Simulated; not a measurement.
# Simulated XPS, UPS and emission spectra of RbBr, part 2 of 4

Aim: the valence spectrum of RbBr from He I to hard X-rays, and which orbitals make each feature.

DFT, PBE, plane-wave PAW, default files, scalar-relativistic (the session's first sound run).

So far. Step 2 (The base run): At this level the gap is 4.36 eV on the path.

The database entry behind the starting cell differs from later determinations by our own check (about 0.5 % short), so it need not match the best structure at ambient conditions.

**3. With spin–orbit coupling**

This step: DFT, PBE, plane-wave PAW, default files, with spin-orbit coupling.

Spin–orbit coupling splits and shifts levels of heavy atoms, so the bands are solved again with spinors.

Contents of input.yaml:

```yaml
crystal:
  lattice:
    - [0.0, 3.427, 3.427]
    - [3.427, 0.0, 3.427]
    - [3.427, 3.427, 0.0]
  atoms:
    - { symbol: Rb, position: [0.0, 0.0, 0.0] }
    - { symbol: Br, position: [0.5, 0.5, 0.5] }
kpoints:
  mp_grid: { grid: [8, 8, 8] }
  band_path:
    path:
      - [[0.0, 0.0, 0.0], [0.5, 0.0, 0.5], [0.625, 0.25, 0.625]]
      - [[0.375, 0.375, 0.75], [0.0, 0.0, 0.0], [0.5, 0.5, 0.5], [0.5, 0.25, 0.75], [0.5, 0.0, 0.5]]
    npoints: 15
scf:
  occupations: { method: fermi_dirac, width: 0.02 }
  n_extra_bands: 16
hamiltonian:
  xc: pbe
  pseudopotentials: { kind: paw_fr }
output:
  forces: true
  stress: true
  dos:
    projected: true
    de: 0.05
    e_range: [-36, 12]
    nscf_kmesh: { grid: [12, 12, 12] }
    method: { smearing: { sigma: 0.08, scheme: gaussian } }
  fatbands: true
magnetization:
  noncollinear: true
  spin_orbit: true
```

Started as:

```console
$ dft run input.yaml --threads 2 --pin off --max-ram 4096MiB --backend cpu --events-out ev --progress --plain --runs-dir out
```

Numbers of over 12 decimals in the logs are rounded to 6 here.

The log of the run:

```text
[...]
non-collinear run that drives no moment, with spin-orbit: no starting moment large enough to seed its density (crystal.atoms[].spin), no starting occupations that ask for one, no magnetisation constraint and no magnetic field, so the semilocal B_xc is pinned to zero
Crystal: 2 atoms, lattice volume = 80.496 Å³
Basis set: ecut = 420 eV, 1591 PW (Γ), exchange–correlation on 72×72×72 points (8 copies of the dense FFT grid, shifted against one another)
Bands: 32, of which v1, the nominal top of the filled ones, is band 16 counted from 1 (15 counted from 0)
Symmetry: 48 space group operations + 48 with time reversal
[...]
k-points: 29 of 512
Projection manifold: j_resolved (fully-relativistic pseudo-atomic orbitals)
[...]
SCF iter   1: F=—  HF=-6055.434425 eV  |F-HF|=—  |Δ(HF+E_count)|=         —  Δρ=2.86e-2  dr2=1.27e0  dr2_m=0.00e0 (ungated)  ethr=3.10e-3  |M|=0.00e0 ∫|m|=0.00e0 μB  |m|>n=0.0e0 m-floor=0.0e0 τ_xc=0.0e0  β_m=0.30  ⟨swp⟩=9.3  Hψ=2838  notcnv=0  defer=56
[...]
SCF iter   7: F=-6054.924871 eV  HF=-6054.924871 eV  |F-HF|=2.91e-11  |Δ(HF+E_count)|=   1.55e-7  Δρ=1.31e-6  dr2=1.81e-9  dr2_m=0.00e0 (ungated)  ethr=6.25e-10  |M|=0.00e0 ∫|m|=0.00e0 μB  |m|>n=0.0e0 m-floor=0.0e0 τ_xc=0.0e0  ⟨swp⟩=14.2  Hψ=3511  notcnv=0
SCF 1 converged in 7 iterations: F = -6054.924871 eV  dr2 = 1.81e-9
[...]
NSCF: frozen V_eff on 92 k-points
[...]
SCF converged after 7 iterations
Magnetization: |M| = 0.0000 μB,  M = (+0.0000, +0.0000, +0.0000) μB
Absolute magnetization: 0.0000 μB (∫|m|)
  site 0: m = (+0.0000, +0.0000, +0.0000) μB, |m| = 0.0000 μB  (R = 1.41 Å)
  site 1: m = (+0.0000, +0.0000, +0.0000) μB, |m| = 0.0000 μB  (R = 1.41 Å)
Free energy (F): -6054.924871 eV
[...]
Internal energy: -6054.924871 eV  (E = F + TS)
E sigma→0 (E₀):  -6054.924871 eV
Fermi energy:    3.495381 eV
[...]
--- Stress (GPa, compression-positive) ---
        1.001321      -0.000000       0.000000
       -0.000000       1.001321      -0.000000
        0.000000      -0.000000       1.001321
  P = ⅓ Tr σ = 1.0013 GPa (10.013 kbar)
--- Band table (eV; the first three rows and the last of 29) ---
  k-point 0: bands = [... 12 lower, 1.3807, 1.3807, 1.3807, 1.3807, 5.5843, 5.5843, 8.4975, 8.4975, ... 12 higher]
  k-point 1: bands = [... 12 lower, 1.2380, 1.2380, 1.3217, 1.3217, 5.9624, 5.9624, 8.4054, 8.4054, ... 12 higher]
  k-point 2: bands = [... 12 lower, 0.9978, 0.9978, 1.1863, 1.1863, 6.8530, 6.8530, 8.3683, 8.3683, ... 12 higher]
  k-point 28: bands = [... 12 lower, 0.9355, 0.9355, 0.9911, 0.9911, 8.2849, 8.2849, 8.3182, 8.3182, ... 12 higher]
```

Elapsed: 49 s, on 2 threads of Arm Neoverse V1, shared host; peak memory 0.51 GiB; 98 s of CPU time.

Numbers from this step:

| Quantity | Value |
| --- | --- |
| free energy | -6054.9249 eV |
| Fermi energy | 3.495 eV |
| gap on the k-mesh | 4.204 eV |
| gap on the path | 4.204 eV |
| least direct gap on the path | 4.204 eV |

Electronic bands along the path, in eV, zero at the valence-band maximum; v1 is the highest filled band, c1 the lowest empty one:

```
    point     v4     v3     v2     v1    c1    c2    c3    c4
        Γ   0.00   0.00   0.00   0.00  4.20  4.20  7.12  7.12
        X  -0.37  -0.37  -0.16  -0.16  5.45  5.45  6.97  6.97
        U  -0.48  -0.48  -0.33  -0.33  6.18  6.18  7.95  7.95
jump to K  -0.48  -0.48  -0.33  -0.33  6.18  6.18  7.95  7.95
        Γ   0.00   0.00   0.00   0.00  4.20  4.20  7.12  7.12
        L  -0.60  -0.60  -0.37  -0.37  6.65  6.65  7.56  7.56
        W  -0.45  -0.45  -0.39  -0.39  6.90  6.90  6.94  6.94
        X  -0.37  -0.37  -0.16  -0.16  5.45  5.45  6.97  6.97
```

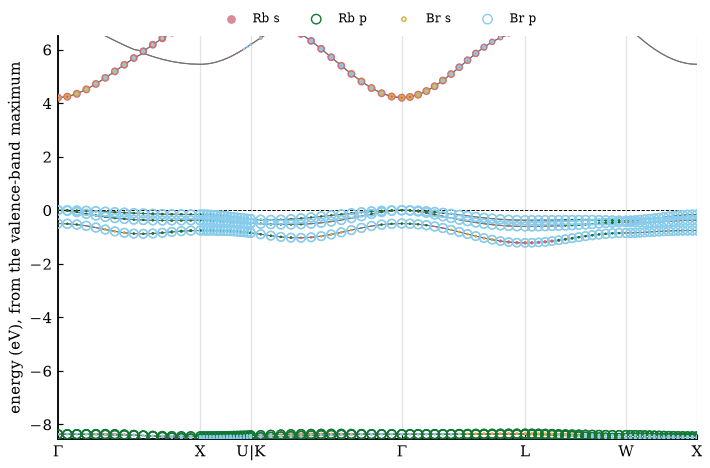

Electronic bands along the path; dots are coloured as in the legend, and their area grows with the weight.

The two runs compared:

```
                         quantity  this run  base run  difference
             gap on the path (eV)    4.2036    4.3648      -0.161
least direct gap on the path (eV)    4.2036    4.3648      -0.161
           gap on the k-mesh (eV)    4.2036    4.3648      -0.161
```

One result that differs is the gap on the k-mesh, 4.20 eV against 4.36 eV.

**4. A hybrid functional**

This step: DFT, HSE06, plane-wave PAW, default files, scalar-relativistic.

Exact exchange corrects much of the semilocal gap error, at a far higher cost.

Contents of input.yaml:

```yaml
crystal:
  lattice:
    - [0.0, 3.427, 3.427]
    - [3.427, 0.0, 3.427]
    - [3.427, 3.427, 0.0]
  atoms:
    - { symbol: Rb, position: [0.0, 0.0, 0.0] }
    - { symbol: Br, position: [0.5, 0.5, 0.5] }
kpoints:
  mp_grid: { grid: [6, 6, 6] }
scf:
  occupations: { method: fermi_dirac, width: 0.02 }
  n_extra_bands: 8
hamiltonian:
  xc: hse06
  pseudopotentials: { kind: paw }
output:
  forces: true
  dos:
    projected: true
    de: 0.05
    e_range: [-36, 12]
    method: { smearing: { sigma: 0.15, scheme: gaussian } }
```

The log of the run:

```text
[...]
Crystal: 2 atoms, lattice volume = 80.496 Å³
Basis set: ecut = 420 eV, 1591 PW (Γ), exchange–correlation on 72×72×72 points (8 copies of the dense FFT grid, shifted against one another)
Bands: 16, of which v1, the nominal top of the filled ones, is band 8 counted from 1 (7 counted from 0)
Symmetry: 48 space group operations
[...]
k-points: 16 of 216
[...]
SCF iter   1: F=—  HF=-6054.049394 eV  |F-HF|=—  |Δ(HF+E_count)|=         —  Δρ=1.39e-3  dr2=2.14e-3  ethr=1.77e-3  ⟨swp⟩=10.2  Hψ=1433  notcnv=0
[...]
SCF iter   2: F=-6054.048859 eV  HF=-6054.048874 eV  |F-HF|=1.47e-5  |Δ(HF+E_count)|=   5.20e-4  Δρ=2.68e-4  dr2=4.89e-5  ethr=3.10e-7  ⟨swp⟩=3.2  Hψ=1147  notcnv=0  defer=3
SCF 1 stopped early in 2 iterations: F = -6054.048859 eV  dr2 = 4.89e-5
[...]
Exchange kernel: α = 0.2500, screened, ω = 0.2079 Å⁻¹, Wigner–Seitz truncation, v(0) = 1046.9218 eV·Å³, q-mesh 6×6×6, nearest image of the exchange supercell L = 29.08 Å, pair-density grid 18×18×18, without the augmentation charges, whose exchange is taken in its separable form by FFT convolution over the k-point mesh (sized by the pseudopotential files, 27×27×27 at the most), smooth part of the exact exchange by density-matrix convolution
Frozen-core exchange: fock
SCF iter   1: F=—  HF=-6058.559413 eV  |F-HF|=—  |Δ(HF+E_count)|=         —  Δρ=2.51e-3  dr2=4.82e-3  ethr=3.05e-6  ⟨swp⟩=7.7  Hψ=1298  notcnv=0
[...]
SCF iter   5: F=-6058.559299 eV  HF=-6058.559299 eV  |F-HF|=9.14e-8  |Δ(HF+E_count)|=   8.80e-6  Δρ=1.63e-5  dr2=4.15e-7  ethr=9.77e-9  ⟨swp⟩=3.3  Hψ=631  notcnv=0  defer=1
SCF 2 stopped early in 5 iterations: F = -6058.559299 eV  dr2 = 4.15e-7
hybrid outer 1: dexx = +1.882e-3 eV, tail = 7.03e-6 eV
[...]
Frozen-core exchange: fock
SCF iter   1: F=—  HF=-6058.559536 eV  |F-HF|=—  |Δ(HF+E_count)|=         —  Δρ=1.94e-5  dr2=1.41e-7  ethr=2.20e-7  ⟨swp⟩=4.8  Hψ=733  notcnv=0
[...]
SCF iter   2: F=-6058.559536 eV  HF=-6058.559536 eV  |F-HF|=1.62e-10  |Δ(HF+E_count)|=   1.20e-8  Δρ=8.19e-6  dr2=1.70e-8  ethr=6.22e-10  ⟨swp⟩=3.0  Hψ=494  notcnv=0
SCF 3 converged in 2 iterations: F = -6058.559536 eV  dr2 = 1.70e-8
  Residual-converged pass: ⟨swp⟩=3.0  Hψ=430  notcnv=0  max |occ|·‖R‖ = 6.5e-6 eV (tolerance 6.7e-6 eV)  dr2=1.70e-8  dr2_onsite=2.56e-9  max |Δocc| = 0.0e0
hybrid outer 2: dexx = +9.998e-8 eV, tail = 4.17e-8 eV, Δε = 7.66e-4 eV (about 5.21e-5 eV left of the loop's levels)
hybrid SCF converged: 2 outer / 7 inner (+2 warm-up), last move |dexx| = 1.00e-7 eV, tail = 4.17e-8 eV
Stability not checked: this state was not tested for a lower state beside it, because the functional holds exact exchange (a hybrid, or Hartree-Fock), whose exchange loop this test does not read (fock_operator; see scf.lower_state_search)
Free energy (F): -6058.559536 eV
Frozen-core exchange: fock
[...]
Internal energy: -6058.559536 eV  (E = F + TS)
E sigma→0 (E₀):  -6058.559536 eV
Fermi energy:    3.133427 eV
[...]
--- Band table (eV; the first three rows and the last of 16) ---
  k-point 0: bands = [... 4 lower, -8.6609, 0.3581, 0.3581, 0.3581, 5.8818, 8.8953, 8.8953, 8.8953, ... 4 higher]
  k-point 1: bands = [... 4 lower, -8.6450, 0.0548, 0.2609, 0.2609, 6.5278, 8.7283, 9.2387, 9.2387, ... 4 higher]
  k-point 2: bands = [... 4 lower, -8.6134, -0.4472, 0.0773, 0.0773, 7.7840, 8.8825, 10.1972, 10.1972, ... 4 higher]
  k-point 15: bands = [... 4 lower, -8.6608, -0.0812, -0.0711, 0.0814, 7.8331, 9.5401, 9.5673, 10.7145, ... 4 higher]
```

Elapsed: 18 s, on 2 threads; peak memory 1.9 GiB.

This step gave:

```
free energy                                    : -6058.5595 eV
Fermi energy                                   : 3.133 eV
gap on the k-mesh                              : 5.524 eV
share of occupied states in no projected shell : 0.0028 of the occupied states in the window
```

This run's widths, added to any smearing of the DOS itself: Gaussian 0.1 eV, Lorentzian 0.05 eV. Table of intensity by binding energy, zero at the valence-band maximum; values in % of the maximum within 13 eV:

```
binding energy (eV)  21.2 eV    60 eV   150 eV  1486.7 eV  9251.7 eV
                  0     25.4     9.63     10.6       9.86       8.83
                  5   0.0220   0.0279   0.0292     0.0283     0.0296
                 10        -    0.368    0.370      0.369      0.381
                 15        -   0.0324   0.0398     0.0347     0.0722
                 20        -  0.00676  0.00856    0.00773     0.0152
                 25        -   0.0734    0.114     0.0996      0.259
```

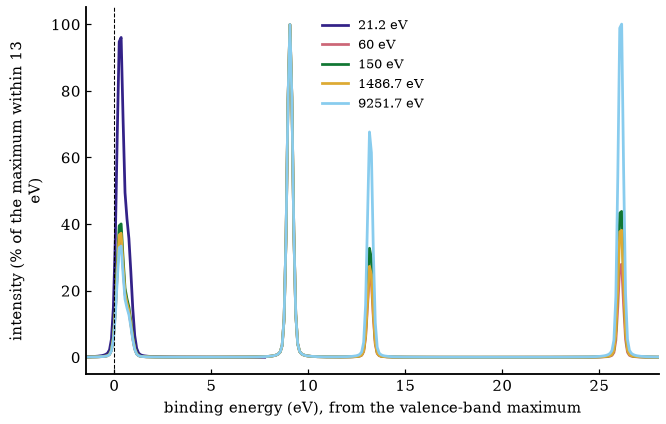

Intensity against binding energy.

Maxima picked by a test of local sharpness, so broad peaks and shoulders can be missing; peaks within 0.45 eV of a curve's cut are left out. Valence peaks, by row:

```
photon energy (eV)  binding energy (eV)  height (% of the maximum within 13 eV)  main shell  its share (%)
              21.2               0.3247                                     100       Br 4p          99.97
                60                26.12                                   30.01       Rb 4s          99.69
                60                13.17                                   26.29       Br 4s          97.09
                60                9.075                                     100       Rb 4p          98.96
                60               0.3247                                   37.89       Br 4p           99.8
               150                26.12                                   47.09       Rb 4s          99.79
               150                13.17                                   34.41       Br 4s          97.78
               150                9.075                                     100       Rb 4p          98.75
               150               0.3247                                   41.69       Br 4p          99.79
              1487                26.12                                      41       Rb 4s          99.79
              1487                13.17                                   28.69       Br 4s          97.52
              1487                9.075                                     100       Rb 4p           98.9
              1487               0.3247                                   38.78       Br 4p          99.82
              9252                26.12                                   107.6       Rb 4s           99.9
              9252                13.17                                   71.09       Br 4s          98.69
              9252                9.075                                     100       Rb 4p           98.2
              9252               0.3247                                   34.76       Br 4p          99.64
```

Spectra as before, but with a recipe of its own (widths, and in some runs the light), which changes peak heights and what is resolved: Gaussian 0.1 eV, Lorentzian 0.05 eV plus 0 times the binding energy, unpolarised light, analyser at 45°, Fermi edge at 300 K; some photon energies differ too.

Side by side:

```
              quantity  this run  base run  difference
gap on the k-mesh (eV)    5.5237    4.3648        1.16
```

One result that differs is the gap on the k-mesh, 5.52 eV against 4.36 eV.

[end of part 2 of 4]

[Logs are printed without paths, hosts, clocks, repeated set-up lines and the standing remarks that a program may print on its own settings, such as how far it seeks lower states.]

[Hosts, paths, dates, database ids (printed as entryN), source tags and the programs' standing remarks are cut or masked in the printed files.]

[Maps of the electrostatic potential energy from the program leave out the sawtooth potential of an applied field or a dipole correction, so their vacuum need not be flat; work functions include it.]

[Peak lists hold at most the 14 tallest peaks of each spectrum; further lines can be left out.]
